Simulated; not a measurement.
**HgPd: single-point calculation**

- system: HgPd (P4/mmm, 2 atoms in the cell)
- method: DFT PBEsol, scalar-relativistic, plane waves, PAW, no spin polarisation

The structure derives from an entry of the Crystallography Open Database. It belongs to a series of runs on one base structure; here: strain -0.050 along x and y, -0.025 along z, atoms carried along.

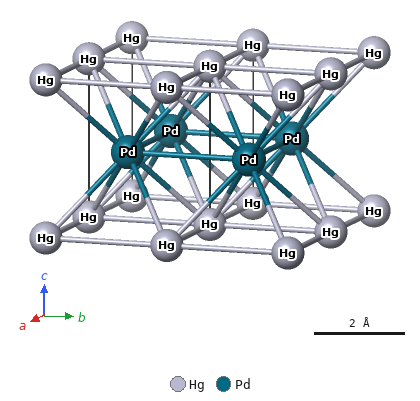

*The input geometry (ball-and-stick view of the cell of the calculation, repeated 2 × 2 × 1, seen slightly off an axis). An atom can appear more than once, as a periodic image.*

The input
```yaml
crystal:
  lattice:
    - [2.8784549295, 0.0, 0.0]
    - [0.0, 2.8784549295, 0.0]
    - [0.0, 0.0, 3.5997]
  atoms:
    - { symbol: Hg, position: [0.0, 0.0, 0.0] }
    - { symbol: Pd, position: [0.5, 0.5, 0.5] }
basis:
  ecutwfc: 420
kpoints:
  mp_grid: { grid: [16, 16, 14] }
hamiltonian:
  xc: pbesol
scf:
  occupations: { method: gaussian, width: 0.15 }
output:
  forces: true
  stress: true
  eigenvalues: true
  write_density: true
  write_potential: true
  elf: true
  volumetric_format: npy
```

Hardware: 1 thread of Arm Neoverse V1, 24 GiB of memory available, shared host.

Command:
```bash
dft run input.yaml --threads 1 --pin off --max-ram 2560MiB --backend cpu --events-out ev --progress --plain --runs-dir out
```

What the program printed
```
Engine: dft, aarch64-unknown-linux-gnu
Pseudopotentials: kind: paw
Pseudopotential: Hg, paw, valence charge 20, recommended cutoff 420 eV (normal), Hg.paw
Pseudopotential: Pd, paw, valence charge 18, recommended cutoff 420 eV (normal), Pd.paw
Functional definition: PBEsol
  exchange = pbesol_x
  correlation = pbesol_c
Crystal: 2 atoms, lattice volume = 29.825 Å³
Basis set: ecut = 420 eV, 577 PW (Γ), exchange–correlation on 40×40×50 points (8 copies of the dense FFT grid, shifted against one another)
Bands: 23, of which v1, the nominal top of the filled ones, is band 19 counted from 1 (18 counted from 0)
Symmetry: 16 space group operations
Space group: P4/mmm (ITA 123), of the structure as read, at distance tolerance 3.1e-5 Å
k-points: 360 of 3584
Non-local potential: Hg, projectors of the file, l = 0: 3, l = 1: 2, l = 2: 2, l = 3: 1
Non-local potential: Pd, projectors of the file, l = 0: 2, l = 1: 2, l = 2: 2, l = 3: 1
PAW form: soft (Blöchl's): semilocal exchange-correlation on the pseudo side does not see the compensation charge
PAW frozen core: Hg, regenerated for the run's functional, and the local potential with it (the file was generated under x = pbe(κ = 0.804, μ = 0.2195149727645171), c = pbe(β = 0.06672455060314922))
PAW frozen core: Pd, regenerated for the run's functional, and the local potential with it (the file was generated under x = pbe(κ = 0.804, μ = 0.2195149727645171), c = pbe(β = 0.06672455060314922))
PAW one-centre angular grid: Hg, 590 points (default); XC on 64 Gauss nodes
PAW one-centre angular grid: Pd, 590 points (default); XC on 64 Gauss nodes
Initial density: superposition of atomic densities (neutral atoms: chi_scale 0, normalization atom), corrected by the library's trained network
Initial wavefunctions: pseudopotential atomic-orbital guess
Functional: x = pbesol(κ = 0.804, μ = 0.12345679012345678), c = pbesol(β = 0.046)
SCF iter   1: F=—  HF=-20574.879193 eV  |F-HF|=—  |Δ(HF+E_count)|=         —  Δρ=1.14e-2  dr2=3.89e-2  ethr=1.77e-3  ⟨swp⟩=5.0  Hψ=32040  notcnv=0
preconditioner: auto → Kerker (q_TF=auto, 2.841 Å⁻¹)  [metal: Δε(μ)=0.005 eV  Ē_g=12.514 eV  σ=0.150 eV  W_gap=0.02  n_scr=14 (ndim 8)  ℏωp=31.9 eV  f_vac=0.000  D(μ)=0.37/eV (n_scr^D=0)]
SCF iter   2: F=—  HF=-20574.871601 eV  |F-HF|=—  |Δ(HF+E_count)|=   7.59e-3  Δρ=3.17e-3  dr2=1.90e-3  ethr=1.02e-4  ⟨swp⟩=2.1  Hψ=13312  notcnv=0
SCF iter   3: F=—  HF=-20574.871210 eV  |F-HF|=—  |Δ(HF+E_count)|=   3.90e-4  Δρ=1.37e-3  dr2=3.46e-4  ethr=4.99e-6  ⟨swp⟩=2.5  Hψ=11545  notcnv=0
SCF iter   4: F=—  HF=-20574.871128 eV  |F-HF|=—  |Δ(HF+E_count)|=   8.27e-5  Δρ=2.21e-4  dr2=1.94e-5  ethr=9.11e-7  ⟨swp⟩=2.9  Hψ=14205  notcnv=0
SCF iter   5: F=—  HF=-20574.871129 eV  |F-HF|=—  |Δ(HF+E_count)|=   1.27e-6  Δρ=5.94e-5  dr2=2.13e-6  ethr=5.10e-8  ⟨swp⟩=2.3  Hψ=11894  notcnv=0
SCF iter   6: F=-20574.871128 eV  HF=-20574.871128 eV  |F-HF|=3.96e-8  |Δ(HF+E_count)|=   7.02e-7  Δρ=1.82e-5  dr2=8.28e-8  ethr=2.63e-10  ⟨swp⟩=6.7  Hψ=52836  notcnv=0
SCF 1 converged in 6 iterations: F = -20574.871128 eV  dr2 = 8.28e-8
  greatest PAW one-centre occupation: 1.000 electrons in one spin orbital (limit 2), on the Hg atom at site 0 (counted from 0), in its partial waves of l = 0
SCF converged after 6 iterations
Free energy (F): -20574.871128 eV
Harris-Foulkes:  -20574.871128 eV  (|F-HF|=3.96e-8)
Internal energy: -20574.866993 eV  (E = F + TS)
E sigma→0 (E₀):  -20574.869060 eV
Entropy (-TS):   -0.004135 eV (-2.068 meV/atom)
Fermi energy:    23.099893 eV
--- Per-component energies (eV) ---
  E_band       = -330.952025
  E_kinetic    = 1125.939729
  E_local      = -3523.448626  (includes V_loc(G=0)·N_el)
  E_nonlocal   = 295.394390
  E_hartree    = 1511.106069
  E_xc         = -390.656629
  E_vxc        = -478.305120  (∫ρ·V_xc dr)
  E_paw        = -13485.614162  (= ΣΔE_a)
  E_vpaw       = -772.753206  (= ΣTr[D̂ρ^β])
  E_aug_tail   = 0.001076  (compensation charges beyond the density's cutoff)
  E_ewald      = -6108.220015
  E_core_change = 0.631175  (= ΣΔE_core)
  E_smearing   = -0.004135  (= −TS)
  E_closure    = 0.000000  (closes the sum)
  Σ components = -20574.871128   (vs F -20574.871128, Δ=0.00e0)
--- Forces (eV/Å), atoms counted from 1 ---
  atom   1  Hg    -0.00000000     0.00000000     0.00000000
  atom   2  Pd     0.00000000    -0.00000000    -0.00000000
  max |Σ_I F_I| component: 8.28e-29 eV/Å
--- Stress (GPa, compression-positive) ---
       27.079815      -0.000000      -0.000000
       -0.000000      27.079815      -0.000000
       -0.000000      -0.000000      26.818702
  P = ⅓ Tr σ = 26.9928 GPa (269.928 kbar)
--- Band table (eV; the first three rows and the last of 360) ---
  k-point 0: bands = ["-92.5420", "-61.4369", "-40.9290", "-40.9229", "-40.9229", "-27.2693", "-27.1424", "-27.1424", "12.0475", "13.5304", "13.8528", "15.6109", "15.6109", "16.3526", "19.0501", "19.9655", "21.4616", "21.4616", "21.5864", "25.2957", "31.7970", "31.7970", "32.5174"]
  k-point 1: bands = ["-92.5420", "-61.4369", "-40.9291", "-40.9229", "-40.9229", "-27.2701", "-27.1424", "-27.1424", "12.1096", "13.5443", "13.8975", "15.6214", "15.6214", "16.3585", "19.0197", "19.9312", "21.3965", "21.3965", "21.5745", "24.8797", "31.9626", "31.9626", "33.0433"]
  k-point 2: bands = ["-92.5420", "-61.4368", "-40.9295", "-40.9229", "-40.9229", "-27.2721", "-27.1425", "-27.1425", "12.2877", "13.5838", "14.0341", "15.6515", "15.6515", "16.3753", "18.9341", "19.8199", "21.2191", "21.2191", "21.5412", "23.9033", "32.4413", "32.4413", "34.3568"]
  k-point 359: bands = ["-92.5367", "-61.4161", "-40.9988", "-40.9988", "-40.9180", "-27.2706", "-27.2706", "-27.2559", "13.9477", "14.6055", "14.6055", "16.4028", "17.3540", "17.7943", "18.2023", "18.2023", "21.0535", "22.2739", "25.4411", "28.9271", "28.9271", "30.0841", "30.0841"]
```

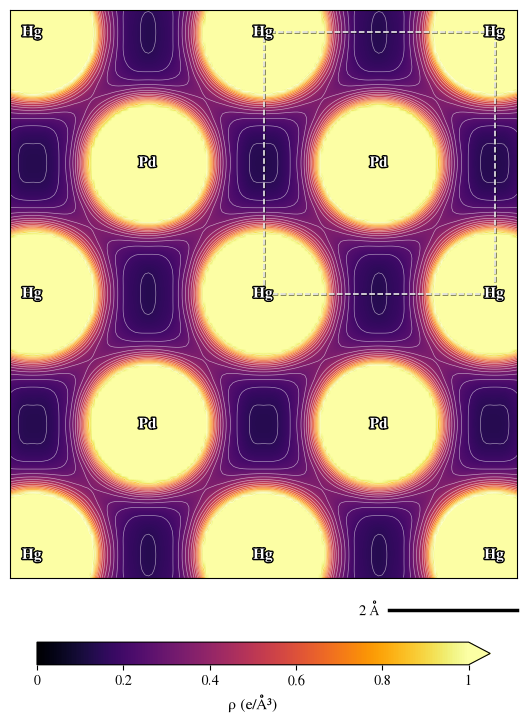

*Valence electron density on the (110) plane of the conventional cell.*

Atoms in the plane: Hg and Pd. Hg–Pd (2.72 Å): ρ at the midpoint is about 0.35 e/Å³. Away from the nuclei the density in this plane falls to 0.14 e/Å³ at its lowest. The fields are those of the smooth PAW valence density.

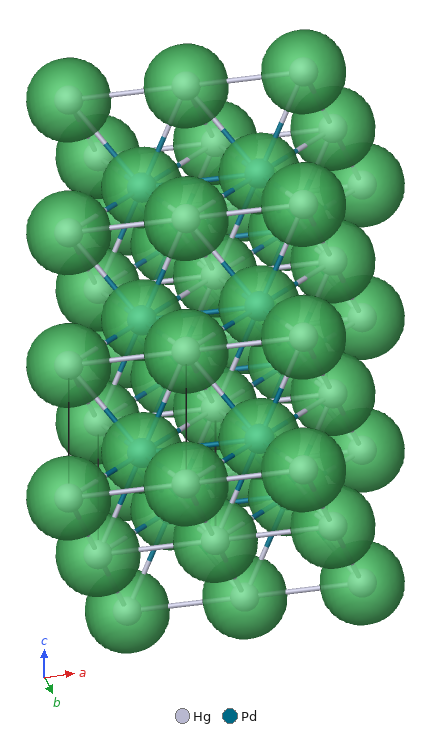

*Isosurface of the valence pseudo-density at 0.8 e/Å³ (green), seen at an oblique angle. Sticks mark near contacts. The outline is the cell set on symmetry axes.*

At this value the density breaks into separate islands; it holds about 80 % of the electrons treated as valence (semicore included). It is pinched off along the Hg–Pd (2.72 Å), Hg–Hg (2.88 Å) and Pd–Pd (2.88 Å) contacts. On the grid the lowest density along these lines, outside the cores, is 0.35 e/Å³ (Hg–Pd, 2.72 Å), 0.28 e/Å³ (Hg–Hg, 2.88 Å) and 0.26 e/Å³ (Pd–Pd, 2.88 Å).

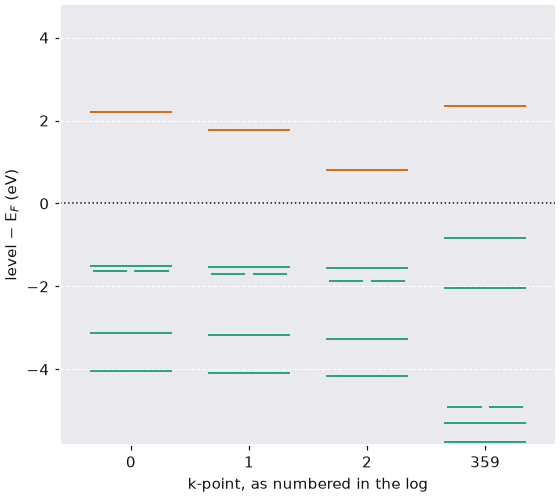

*Kohn–Sham levels near the Fermi level (dotted) at the few k-points that the log prints; levels within 0.02 eV of each other stand side by side.*

The system is metallic on the full mesh.

Summary

- outcome: converged
- space group (tolerance 0.01 Å): P4/mmm (123)
- electrons treated: 38
- free energy: −20574.8711 eV
- Fermi energy: 23.100 eV
- gap on the k-point mesh: none (metallic)
- pressure: 26.99 GPa
- largest force (length of the vector): under 0.001 eV/Å
- wall time: 15 s
- peak memory: 0.44 GiB

Remarks

Spin–orbit coupling is left out, which matters for Hg. The cell is under a pressure of 27 GPa at this level, so it is not at its equilibrium volume.
